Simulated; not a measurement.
**V_Sr in SrAl2S4 (Cccm), charge +1**

Aim: the structure, spin and electronic states of V_Sr in SrAl2S4 (Cccm) with charge +1. The model is a cell of 56 host atoms with 1 Sr taken out.

Program: an electronic-structure code. Level of theory: plane-wave PAW DFT, PBEsol; relaxation and single points of a defect supercell at fixed charge in a uniform background. Results are calculated unless marked as measured.

**1. Set-up**

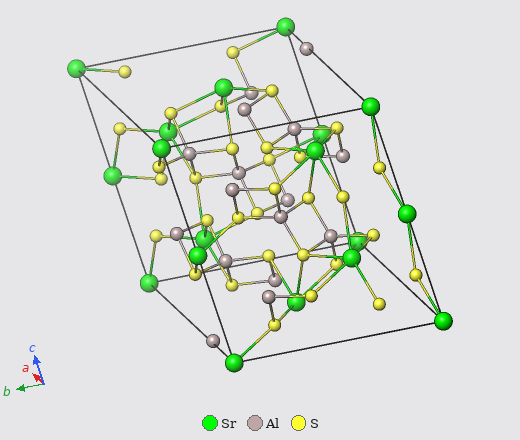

Start, viewed from a free direction; strontium green, aluminium light grey, sulfur yellow. Bonds to atoms that aren't drawn are left out. Some periodic images of atoms are drawn too.

The cell holds 55 atoms: 7 Sr, 16 Al and 32 S. Cell: a = 14.695 Å, b = 11.978 Å, c = 11.937 Å, α = 75.8°, β = 52.2°, γ = 52.0°. It derives from SrAl2S4 (space group Cccm). Nearest the centre at fractional (0.875, 0.375, 0.125): S30 at 3.07 Å, S26 at 3.07 Å, S34 at 3.07 Å, S37 at 3.07 Å, S46 at 3.11 Å, S42 at 3.11 Å, S43 at 3.11 Å, S44 at 3.11 Å. The cell carries charge +1.

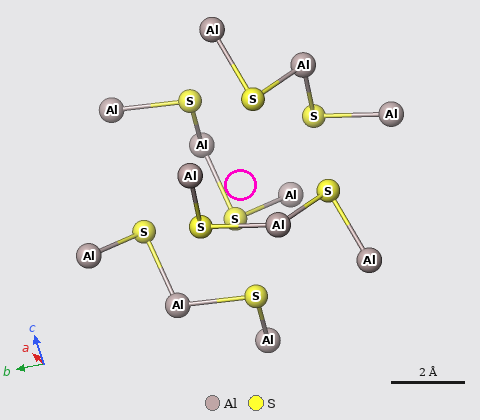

The atoms within 5 Å of the centre. A ring marks the centre wherever it is empty.

Known beforehand: the electronic dielectric constant, (5.15, 4.65, 4.64), and the static one, (9.32, 8.46, 7.92), from a response run on this crystal (DFPT, PBEsol) at that run's own cell.

The cell's shortest repeat is 11.8 Å.

Spin is on, and the cell's moment is fixed at 3 μB.

**2. Relaxation, PBEsol**

Each atom starts 0.05 Å or so off its site in a random direction: a symmetric start keeps its symmetry, and would miss off-centre moves and Jahn–Teller distortions. Forces are taken at one point at (¼, ¼, ¼). The cell holds 1 electron fewer than the neutral one, with a uniform background that keeps it neutral on the whole. The moment is locked at 3 μB to get this spin state; other moments, where tried, are runs of their own.

The input, qp1_M3.relax/input.yaml:

```yaml
crystal:
  lattice:
    - [0.0, 10.36681709, 10.41477452]
    - [5.91708563, 0.0, 10.41477452]
    - [5.91708563, 10.36681709, 0.0]
  atoms:
    - { symbol: Sr, position: [0.375, 0.875, 0.125] }
    - { symbol: Sr, position: [0.375, 0.875, 0.625] }
    - { symbol: Sr, position: [0.875, 0.375, 0.125] }
    - { symbol: Sr, position: [0.875, 0.375, 0.625] }
    - { symbol: Sr, position: [0.125, 0.625, 0.375] }
    - { symbol: Sr, position: [0.125, 0.625, 0.875] }
    - { symbol: Sr, position: [0.625, 0.125, 0.375] }
    - { symbol: Sr, position: [0.625, 0.125, 0.875] }
    - { symbol: Al, position: [0.11860939, 0.88139061, 0.11981368] }
    - { symbol: Al, position: [0.11860939, 0.88139061, 0.61981368] }
    - { symbol: Al, position: [0.61860939, 0.38139061, 0.11981368] }
    - { symbol: Al, position: [0.61860939, 0.38139061, 0.61981368] }
    - { symbol: Al, position: [0.38139061, 0.61860939, 0.38018632] }
    - { symbol: Al, position: [0.38139061, 0.61860939, 0.88018632] }
    - { symbol: Al, position: [0.88139061, 0.11860939, 0.38018632] }
    - { symbol: Al, position: [0.88139061, 0.11860939, 0.88018632] }
    - { symbol: Al, position: [0.36981368, 0.13018632, 0.36860939] }
    - { symbol: Al, position: [0.36981368, 0.13018632, 0.86860939] }
    - { symbol: Al, position: [0.86981368, 0.63018632, 0.36860939] }
    - { symbol: Al, position: [0.86981368, 0.63018632, 0.86860939] }
    - { symbol: Al, position: [0.13018632, 0.36981368, 0.13139061] }
    - { symbol: Al, position: [0.13018632, 0.36981368, 0.63139061] }
    - { symbol: Al, position: [0.63018632, 0.86981368, 0.13139061] }
    - { symbol: Al, position: [0.63018632, 0.86981368, 0.63139061] }
    - { symbol: S, position: [0.32363615, 0.67636385, 0.09106717] }
    - { symbol: S, position: [0.32363615, 0.67636385, 0.59106717] }
    - { symbol: S, position: [0.82363615, 0.17636385, 0.09106717] }
    - { symbol: S, position: [0.82363615, 0.17636385, 0.59106717] }
    - { symbol: S, position: [0.17636385, 0.82363615, 0.40893283] }
    - { symbol: S, position: [0.17636385, 0.82363615, 0.90893283] }
    - { symbol: S, position: [0.67636385, 0.32363615, 0.40893283] }
    - { symbol: S, position: [0.67636385, 0.32363615, 0.90893283] }
    - { symbol: S, position: [0.34106717, 0.15893283, 0.07363615] }
    - { symbol: S, position: [0.34106717, 0.15893283, 0.57363615] }
    - { symbol: S, position: [0.84106717, 0.65893283, 0.07363615] }
    - { symbol: S, position: [0.84106717, 0.65893283, 0.57363615] }
    - { symbol: S, position: [0.15893283, 0.34106717, 0.42636385] }
    - { symbol: S, position: [0.15893283, 0.34106717, 0.92636385] }
    - { symbol: S, position: [0.65893283, 0.84106717, 0.42636385] }
    - { symbol: S, position: [0.65893283, 0.84106717, 0.92636385] }
    - { symbol: S, position: [0.41743096, 0.91743096, 0.33256904] }
    - { symbol: S, position: [0.41743096, 0.91743096, 0.83256904] }
    - { symbol: S, position: [0.91743096, 0.41743096, 0.33256904] }
    - { symbol: S, position: [0.91743096, 0.41743096, 0.83256904] }
    - { symbol: S, position: [0.08256904, 0.08256904, 0.16743096] }
    - { symbol: S, position: [0.08256904, 0.08256904, 0.66743096] }
    - { symbol: S, position: [0.58256904, 0.58256904, 0.16743096] }
    - { symbol: S, position: [0.58256904, 0.58256904, 0.66743096] }
    - { symbol: S, position: [0.08256904, 0.58256904, 0.16743096] }
    - { symbol: S, position: [0.08256904, 0.58256904, 0.66743096] }
    - { symbol: S, position: [0.58256904, 0.08256904, 0.16743096] }
    - { symbol: S, position: [0.58256904, 0.08256904, 0.66743096] }
    - { symbol: S, position: [0.41743096, 0.41743096, 0.33256904] }
    - { symbol: S, position: [0.41743096, 0.41743096, 0.83256904] }
    - { symbol: S, position: [0.91743096, 0.91743096, 0.33256904] }
    - { symbol: S, position: [0.91743096, 0.91743096, 0.83256904] }
  supercell: [1, 1, 1]
  defects: [{ vacancy: 2 }]
total_charge: 1
basis:
  ecutwfc: 420
  xc_grid: 2
hamiltonian:
  xc: pbesol
kpoints:
  mp_grid: { grid: [1, 1, 1], shift: [0.25, 0.25, 0.25] }
magnetization:
  spin_polarized: true
  initial_magnetization: 3
  spin_locking: { lock_magnetization: hard }
scf:
  occupations: { method: fixed }
  max_iter: 100
output:
  forces: true
  charged_corrections: { epsilon: [5.15, 4.65, 4.64], static_epsilon: [9.32, 8.46, 7.92] }
relax:
  f_tol: 0.02
  max_steps: 80
  random_displacement: { amplitude: 0.05, seed: 7226 }
checkpoint:
  write: "../qp1_M3.relax.run"
  compress: false
  write_wavefunctions: true
  write_every: 100000
```

Launch:

```bash
$ dft run input.yaml --threads 4 --pin off --max-ram 7536MiB --backend cpu --events-out ev --progress --plain --runs-dir out
```

Numbers of over 12 decimals in the logs are rounded to 6 here.

What it wrote:

```text
[... repeated set-up lines and file paths are left out, and long positions are rounded to six places ...]
Engine: dft, aarch64-unknown-linux-gnu
Pseudopotentials: kind: paw
Pseudopotential: Sr, paw, valence charge 10, recommended cutoff 420 eV (normal), Sr.paw
Pseudopotential: Al, paw, valence charge 3, recommended cutoff 420 eV (normal), Al.paw
Pseudopotential: S, paw, valence charge 6, recommended cutoff 420 eV (normal), S.paw
Functional definition: PBEsol
  exchange = pbesol_x
  correlation = pbesol_c
Crystal: 55 atoms, lattice volume = 1277.713 Å³
Basis set: ecut = 420 eV, 24919 PW (Γ), exchange–correlation on 200×162×160 points (8 copies of the dense FFT grid, shifted against one another)
Bands: 211, of which v1, the nominal top of the filled ones, is band 155 counted from 1 (154 counted from 0)
Symmetry: 1 space group operations
k-points: 1
Non-local potential: Sr, projectors of the file, l = 0: 3, l = 1: 2, l = 2: 2
Non-local potential: Al, projectors of the file, l = 0: 2, l = 1: 2, l = 2: 1
Non-local potential: S, projectors of the file, l = 0: 2, l = 1: 2, l = 2: 2
PAW form: soft (Blöchl's): semilocal exchange-correlation on the pseudo side does not see the compensation charge
PAW frozen core: Sr, regenerated for the run's functional, and the local potential with it (the file was generated under x = pbe(κ = 0.804, μ = 0.219515), c = pbe(β = 0.066725))
PAW frozen core: Al, regenerated for the run's functional, and the local potential with it (the file was generated under x = pbe(κ = 0.804, μ = 0.219515), c = pbe(β = 0.066725))
PAW frozen core: S, regenerated for the run's functional, and the local potential with it (the file was generated under x = pbe(κ = 0.804, μ = 0.219515), c = pbe(β = 0.066725))
PAW one-centre angular grid: Sr, 110 points (default); XC on 64 Gauss nodes
PAW one-centre angular grid: Al, 110 points (default); XC on 64 Gauss nodes
PAW one-centre angular grid: S, 110 points (default); XC on 64 Gauss nodes
Initial density: superposition of atomic densities (chi_scale 0.1, normalization cell, long waves kept (reshape's long-wave potential 0.25 eV rms))
Starting moments: Σ|m| = 3 μB on 55 of 55 sites
Initial wavefunctions: pseudopotential atomic-orbital guess
Functional: x = pbesol(κ = 0.804, μ = 0.123457), c = pbesol(β = 0.046)
SCF iter   1: F=—  HF=-61246.836864 eV  |F-HF|=—  |Δ(HF+E_count)|=         —  Δρ=2.10e-2 (↑1.89e-2 ↓2.10e-2)  dr2=4.37e1  dr2_m=1.95e-1  M=3.000 μB ∫|m|=3.017 μB  β_m=0.30  ethr=3.10e-3  ⟨swp⟩=8.0  Hψ=1562  notcnv=0  defer=106
preconditioner: auto → Resta (q_TF=auto, 2.154 Å⁻¹)  ε∞=4.0  [insulator: Δε(μ)=0.013 eV  Ē_g=9.507 eV  n_scr=192 (ndim 8)  ℏωp=16.5 eV  f_vac=0.010  ε∞_Penn≈4.0]
spin=Collinear: Resta preconditioning applied to the charge; magnetization (m = ρ↑ − ρ↓) channel mixes plain (no charge-response kernel on spin).
SCF iter   2: F=—  HF=-61239.241330 eV  |F-HF|=—  |Δ(HF+E_count)|=    7.60e0  Δρ=1.43e-2 (↑1.33e-2 ↓1.43e-2)  dr2=1.91e1  dr2_m=9.25e-2  M=3.000 μB ∫|m|=3.019 μB  β_m=0.57  ethr=3.10e-3  ⟨swp⟩=3.5  Hψ=676  notcnv=0  defer=108
SCF iter   3: F=—  HF=-61233.800750 eV  |F-HF|=—  |Δ(HF+E_count)|=    5.44e0  Δρ=1.13e-2 (↑4.15e-3 ↓1.13e-2)  dr2=7.33e0  dr2_m=2.67e-1  M=3.000 μB ∫|m|=3.162 μB  β_m=0.50  ethr=3.10e-3  ⟨swp⟩=3.5  Hψ=875  notcnv=0  defer=108
SCF iter   4: F=—  HF=-61232.886529 eV  |F-HF|=—  |Δ(HF+E_count)|=   9.14e-1  Δρ=4.92e-3 (↑2.37e-3 ↓4.92e-3)  dr2=1.10e0  dr2_m=5.01e-2  M=3.000 μB ∫|m|=3.133 μB  β_m=0.63  ethr=2.37e-3  ⟨swp⟩=2.0  Hψ=415  notcnv=0  defer=108
SCF iter   5: F=—  HF=-61232.832405 eV  |F-HF|=—  |Δ(HF+E_count)|=   5.41e-2  Δρ=3.46e-3 (↑1.40e-3 ↓3.46e-3)  dr2=7.48e-1  dr2_m=2.49e-2  M=3.000 μB ∫|m|=3.142 μB  β_m=0.56  ethr=3.57e-4  ⟨swp⟩=3.0  Hψ=594  notcnv=0  defer=108
SCF iter   6: F=—  HF=-61232.821332 eV  |F-HF|=—  |Δ(HF+E_count)|=   1.11e-2  Δρ=3.16e-3 (↑6.98e-4 ↓3.16e-3)  dr2=6.64e-1  dr2_m=2.61e-2  M=3.000 μB ∫|m|=3.156 μB  β_m=0.46  ethr=2.42e-4  ⟨swp⟩=3.0  Hψ=337  notcnv=0  defer=108
SCF iter   7: F=—  HF=-61232.803082 eV  |F-HF|=—  |Δ(HF+E_count)|=   1.82e-2  Δρ=1.13e-3 (↑4.62e-4 ↓1.13e-3)  dr2=5.12e-2  dr2_m=2.91e-3  M=3.000 μB ∫|m|=3.147 μB  β_m=0.49  ethr=2.15e-4  ⟨swp⟩=1.0  Hψ=319  notcnv=0  defer=107
SCF iter   8: F=—  HF=-61232.810148 eV  |F-HF|=—  |Δ(HF+E_count)|=   7.07e-3  Δρ=7.37e-4 (↑2.63e-4 ↓7.37e-4)  dr2=2.35e-2  dr2_m=1.44e-3  M=3.000 μB ∫|m|=3.152 μB  β_m=0.60  ethr=1.66e-5  ⟨swp⟩=3.5  Hψ=432  notcnv=0  defer=109
SCF iter   9: F=—  HF=-61232.817965 eV  |F-HF|=—  |Δ(HF+E_count)|=   7.82e-3  Δρ=8.52e-4 (↑1.40e-4 ↓8.52e-4)  dr2=3.82e-2  dr2_m=1.89e-3  M=3.000 μB ∫|m|=3.152 μB  β_m=0.47  ethr=7.61e-6  ⟨swp⟩=3.0  Hψ=487  notcnv=0  defer=109
SCF iter  10: F=—  HF=-61232.818132 eV  |F-HF|=—  |Δ(HF+E_count)|=   1.68e-4  Δρ=3.89e-4 (↑9.89e-5 ↓3.89e-4)  dr2=5.35e-3  dr2_m=4.51e-4  M=3.000 μB ∫|m|=3.156 μB  β_m=0.45  ethr=7.61e-6  ⟨swp⟩=2.0  Hψ=323  notcnv=0  defer=108
SCF iter  11: F=—  HF=-61232.820330 eV  |F-HF|=—  |Δ(HF+E_count)|=   2.20e-3  Δρ=1.81e-4 (↑6.71e-5 ↓1.81e-4)  dr2=1.19e-3  dr2_m=1.02e-4  M=3.000 μB ∫|m|=3.156 μB  β_m=0.56  ethr=1.73e-6  ⟨swp⟩=1.5  Hψ=424  notcnv=0  defer=108
SCF iter  12: F=—  HF=-61232.821381 eV  |F-HF|=—  |Δ(HF+E_count)|=   1.05e-3  Δρ=2.32e-4 (↑3.53e-5 ↓2.32e-4)  dr2=1.58e-3  dr2_m=1.51e-4  M=3.000 μB ∫|m|=3.156 μB  β_m=0.51  ethr=3.85e-7  ⟨swp⟩=2.5  Hψ=538  notcnv=0  defer=108
SCF iter  13: F=—  HF=-61232.821568 eV  |F-HF|=—  |Δ(HF+E_count)|=   1.87e-4  Δρ=1.62e-4 (↑2.27e-5 ↓1.62e-4)  dr2=5.42e-4  dr2_m=6.76e-5  M=3.000 μB ∫|m|=3.155 μB  β_m=0.40  ethr=3.85e-7  ⟨swp⟩=2.0  Hψ=491  notcnv=0  defer=108
SCF iter  14: F=—  HF=-61232.821545 eV  |F-HF|=—  |Δ(HF+E_count)|=   2.29e-5  Δρ=3.24e-5 (↑1.65e-5 ↓3.24e-5)  dr2=3.76e-5  dr2_m=1.96e-6  M=3.000 μB ∫|m|=3.156 μB  β_m=0.54  ethr=1.75e-7  ⟨swp⟩=1.0  Hψ=319  notcnv=0  defer=108
SCF iter  15: F=—  HF=-61232.821559 eV  |F-HF|=—  |Δ(HF+E_count)|=   1.41e-5  Δρ=1.63e-5 (↑7.40e-6 ↓1.63e-5)  dr2=1.31e-5  dr2_m=5.81e-7  M=3.000 μB ∫|m|=3.156 μB  β_m=0.54  ethr=1.22e-8  ⟨swp⟩=2.0  Hψ=457  notcnv=0  defer=108
SCF iter  16: F=—  HF=-61232.821570 eV  |F-HF|=—  |Δ(HF+E_count)|=   1.09e-5  Δρ=1.93e-5 (↑3.68e-6 ↓1.93e-5)  dr2=1.13e-5  dr2_m=1.15e-6  M=3.000 μB ∫|m|=3.156 μB  β_m=0.57  ethr=3.24e-9  ⟨swp⟩=4.0  Hψ=1034  notcnv=0
SCF iter  17: F=—  HF=-61232.821571 eV  |F-HF|=—  |Δ(HF+E_count)|=   7.32e-7  Δρ=5.68e-6 (↑1.59e-6 ↓5.68e-6)  dr2=7.03e-7  dr2_m=1.09e-7  M=3.000 μB ∫|m|=3.156 μB  β_m=0.65  ethr=3.24e-9  ⟨swp⟩=3.0  Hψ=868  notcnv=0
[...]
SCF iter   1: F=—  HF=-61233.519583 eV  |F-HF|=—  |Δ(HF+E_count)|=         —  Δρ=8.31e-4 (↑6.91e-4 ↓8.31e-4)  dr2=3.43e-2  dr2_m=7.52e-4  M=3.000 μB ∫|m|=3.170 μB  β_m=0.30  ethr=1.34e-4  ⟨swp⟩=6.0  Hψ=1156  notcnv=0  defer=109
SCF iter   2: F=—  HF=-61233.514961 eV  |F-HF|=—  |Δ(HF+E_count)|=   4.62e-3  Δρ=5.27e-4 (↑4.89e-4 ↓5.27e-4)  dr2=1.29e-2  dr2_m=2.56e-4  M=3.000 μB ∫|m|=3.171 μB  β_m=0.52  ethr=1.11e-5  ⟨swp⟩=2.0  Hψ=585  notcnv=0  defer=109
SCF iter   3: F=—  HF=-61233.512822 eV  |F-HF|=—  |Δ(HF+E_count)|=   2.14e-3  Δρ=3.08e-4 (↑1.66e-4 ↓3.08e-4)  dr2=5.69e-3  dr2_m=1.98e-4  M=3.000 μB ∫|m|=3.171 μB  β_m=0.49  ethr=4.18e-6  ⟨swp⟩=2.5  Hψ=620  notcnv=0  defer=109
SCF iter   4: F=—  HF=-61233.512421 eV  |F-HF|=—  |Δ(HF+E_count)|=   4.01e-4  Δρ=1.38e-4 (↑7.15e-5 ↓1.38e-4)  dr2=1.18e-3  dr2_m=4.31e-5  M=3.000 μB ∫|m|=3.171 μB  β_m=0.46  ethr=1.84e-6  ⟨swp⟩=2.5  Hψ=472  notcnv=0  defer=108
SCF iter   5: F=—  HF=-61233.512364 eV  |F-HF|=—  |Δ(HF+E_count)|=   5.68e-5  Δρ=4.63e-5 (↑3.64e-5 ↓4.63e-5)  dr2=9.25e-5  dr2_m=4.08e-6  M=3.000 μB ∫|m|=3.171 μB  β_m=0.51  ethr=3.81e-7  ⟨swp⟩=1.0  Hψ=323  notcnv=0  defer=105
SCF iter   6: F=—  HF=-61233.513380 eV  |F-HF|=—  |Δ(HF+E_count)|=   1.02e-3  Δρ=2.13e-5 (↑1.47e-5 ↓2.13e-5)  dr2=1.59e-5  dr2_m=1.03e-6  M=3.000 μB ∫|m|=3.171 μB  β_m=0.55  ethr=2.99e-8  ⟨swp⟩=2.0  Hψ=608  notcnv=0  defer=99
SCF iter   7: F=—  HF=-61233.513384 eV  |F-HF|=—  |Δ(HF+E_count)|=   3.96e-6  Δρ=8.87e-6 (↑6.13e-6 ↓8.87e-6)  dr2=3.71e-6  dr2_m=1.64e-7  M=3.000 μB ∫|m|=3.171 μB  β_m=0.55  ethr=5.16e-9  ⟨swp⟩=2.0  Hψ=618  notcnv=0  defer=99
SCF iter   8: F=—  HF=-61233.513385 eV  |F-HF|=—  |Δ(HF+E_count)|=   8.50e-7  Δρ=3.99e-6 (↑2.77e-6 ↓3.99e-6)  dr2=6.45e-7  dr2_m=3.93e-8  M=3.000 μB ∫|m|=3.171 μB  β_m=0.62  ethr=1.20e-9  ⟨swp⟩=2.0  Hψ=448  notcnv=0  defer=99
SCF iter   9: F=—  HF=-61233.513385 eV  |F-HF|=—  |Δ(HF+E_count)|=   3.28e-7  Δρ=2.10e-6 (↑1.03e-6 ↓2.10e-6)  dr2=2.16e-7  dr2_m=1.08e-8  M=3.000 μB ∫|m|=3.171 μB  β_m=0.58  ethr=2.09e-10  ⟨swp⟩=2.0  Hψ=568  notcnv=0  defer=99
iter 10 did not close the SCF: its close was put off for a magnetic moment that had not settled (scf_convergence_deferred on its scf_iter line)
SCF iter  10: F=-61233.513385 eV  HF=-61233.513385 eV  |F-HF|=7.44e-9  |Δ(HF+E_count)|=   5.47e-8  Δρ=5.94e-7 (↑4.20e-7 ↓5.94e-7)  dr2=2.21e-8  dr2_m=6.05e-10  M=3.000 μB ∫|m|=3.171 μB  β_m=0.60  ethr=3.24e-11  ⟨swp⟩=3.0  Hψ=1048  notcnv=0
SCF iter  11: F=-61233.513385 eV  HF=-61233.513385 eV  |F-HF|=3.30e-9  |Δ(HF+E_count)|=   1.34e-8  Δρ=3.13e-7 (↑2.14e-7 ↓3.13e-7)  dr2=5.84e-9  dr2_m=1.35e-10  M=3.000 μB ∫|m|=3.171 μB  ethr=7.14e-12  ⟨swp⟩=2.0  Hψ=960  notcnv=0
SCF 5 converged in 11 iterations: F = -61233.513385 eV  dr2 = 5.84e-9
relax step   5: F+E_penalty+E_count = -61233.51338509 eV  Δ(F+E_penalty+E_count) = -6.257e-3 eV  max|allowed force component| = 1.480e-2 eV/Å  Δτ_max = 0.0222 Å  (11 SCF iters, accepted)
NSCF: frozen V_eff on 1 k-points
the band table was solved once a step of the walk had ended and its energy, with any forces and stress, was formed, with the checks that follow a solve (2400 applications of the Hamiltonian). They found nothing against the state; [...]
SCF converged after 11 iterations
Stability checked in part: among states of this total moment the steps that led to this state did not find it unstable. No probe was made; neither looks for a lower state of another moment (fixed_total_moment; see scf.lower_state_search)
Magnetization: 3.0000 μB (156.0000 up, 153.0000 down)
Absolute magnetization: 3.1678 μB (∫|ρ↑−ρ↓|, with the PAW one-centre terms)
Spin contamination: 0.0026 ħ² per cell (⟨S²⟩ above its minimum at these occupations)
Per-site moments (μB) at R_I (Å): [(0.00465016, 1.261506), (0.00211858, 1.269703), (0.00482826, 1.265834), [... 52 left out ...]
Free energy (F): -61233.513385 eV
Harris-Foulkes:  -61233.513385 eV  (|F-HF|=3.30e-9)
Internal energy: -61233.513385 eV  (E = F + TS)
E sigma→0 (E₀):  -61233.513385 eV
Fermi energy:    3.959231 (↑ 3.937181, ↓ 3.959231) eV
--- Per-component energies (eV) ---
  E_band       = -985.677663
  E_kinetic    = 5515.262993
  E_local      = -10093.113113  (includes V_loc(G=0)·N_el)
  E_nonlocal   = 2499.310064
  E_hartree    = 3000.796418
  E_xc         = -4912.446434
  E_vxc        = -4398.641449  (∫ρ·V_xc dr)
  E_paw        = -44482.220190  (= ΣΔE_a)
  E_vpaw       = -510.089743  (= ΣTr[D̂ρ^β])
  E_aug_tail   = 0.000001  (compensation charges beyond the density's cutoff)
  E_ewald      = -12764.332158
  E_core_change = 3.229034  (= ΣΔE_core)
  E_smearing   = -0.000000  (= −TS)
  E_closure    = -0.000000  (closes the sum)
  E_deformation_potential = 11.866847  (in the stress; not in F)
  Σ components = -61233.513385   (vs F -61233.513385, Δ=0.00e0)
--- Forces (eV/Å), atoms counted from 1 ---
  atom   1  Sr     0.00005238    -0.00145604    -0.00030005
  atom   2  Sr     0.00117210     0.00090309     0.00107175
  [... 7 atoms left out ...]
  atom  10  Al    -0.01238976     0.00319093     0.00695686
  [... 9 atoms left out ...]
  atom  20  Al    -0.00336291     0.00270859    -0.00846258
  [... 5 atoms left out ...]
  atom  26  S      0.00554228    -0.00031399     0.00385742
  [... 3 atoms left out ...]
  atom  30  S     -0.00600158     0.00070578    -0.01480285
  [... 3 atoms left out ...]
  atom  34  S     -0.00099082     0.00481645     0.00912885
  [... 2 atoms left out ...]
  atom  37  S     -0.00325553     0.00023554    -0.01223979
  [... 4 atoms left out ...]
  atom  42  S      0.00650584    -0.00858655     0.00557035
  atom  43  S     -0.00303473    -0.00554640    -0.00363759
  atom  44  S     -0.00309004     0.01345579     0.01219152
  [... 1 atom left out ...]
  atom  46  S      0.00319681     0.00746337    -0.00043637
  [... 9 atoms left out ...]
  max |Σ_I F_I| component: 4.90e-5 eV/Å
--- Charged-cell corrections in eV (Makov–Payne, q = +1.000 e, ε = [9.320, 8.460, 7.920]) ---
  F (periodic)     = -61233.513385  (uncorrected; the corrections below are reported, never added to it)
  E_corr1          = +0.223219  (monopole, q²α_M/2ε̄L, of the cell on which ε is isotropic)
  F Makov-Payne    = -61233.290166  (F + E_corr1; no measured alignment; for a localised charge, not one spread in a band: unchecked)
  no potential alignment in this run, which stands beside a crystal: run the host's input off dft write-host-input, and read the two finished runs by dft place-levels (neither reads a slab, a wire or a sheet, whose cell leaves a vacuum)
--- Band table (eV) ---
  k-point 0 ↑: bands = ["-29.5084", "-29.5034", "-29.4423", "-29.4019", [... 203 left out ...] "10.3861", "10.4432", "10.4601", "10.4948"]
  k-point 0 ↓: bands = ["-29.5070", "-29.5022", "-29.4412", "-29.3995", [... 203 left out ...] "10.4122", "10.4661", "10.4883", "10.5179"]
--- Relaxed structure (5 steps of the walk, 4 accepted, 0 SCFs on fresh bases) ---
  F+E_penalty+E_count = -61233.51338509 eV   max|allowed force component| = 1.480e-2 eV/Å
  atoms:
    - { symbol: Sr, position: [0.376244, 0.874693, 0.124139] }
    - { symbol: Sr, position: [0.375502, 0.874153, 0.624457] }
    [... 7 atoms left out ...]
    - { symbol: Al, position: [0.626217, 0.380567, 0.119245] }
    [... 9 atoms left out ...]
    - { symbol: Al, position: [0.124502, 0.368447, 0.131009] }
    [... 5 atoms left out ...]
    - { symbol: S, position: [0.828089, 0.172122, 0.089721] }
    [... 3 atoms left out ...]
    - { symbol: S, position: [0.670394, 0.326478, 0.411382] }
    [... 3 atoms left out ...]
    - { symbol: S, position: [0.841933, 0.660694, 0.075544] }
    [... 2 atoms left out ...]
    - { symbol: S, position: [0.159964, 0.339120, 0.923210] }
    [... 4 atoms left out ...]
    - { symbol: S, position: [0.914263, 0.417695, 0.335660] }
    - { symbol: S, position: [0.916164, 0.415549, 0.829492] }
    - { symbol: S, position: [0.089698, 0.079002, 0.163906] }
    [... 1 atom left out ...]
    - { symbol: S, position: [0.581719, 0.585714, 0.168277] }
    [... 9 atoms left out ...]
```

Run time: 2.8 min. Hardware: 4 threads of Arm Neoverse V1, shared host; peak memory 3 GiB.

(Part 1 of 2 ends here.)

[Logs are printed without paths, hosts, clocks, repeated set-up lines and the standing remarks that a program may print on its own settings, such as how far it seeks lower states.]

[Hosts, paths, dates, database ids (printed as entryN), source tags and the programs' standing remarks are cut or masked in the printed files.]

[A defect's name tells the site on which it was built; relaxed atoms can leave that site.]

[For some hosts the program warned that the k-mesh of the response run may be too coarse for force constants and the static dielectric constant; such warnings are not shown here.]
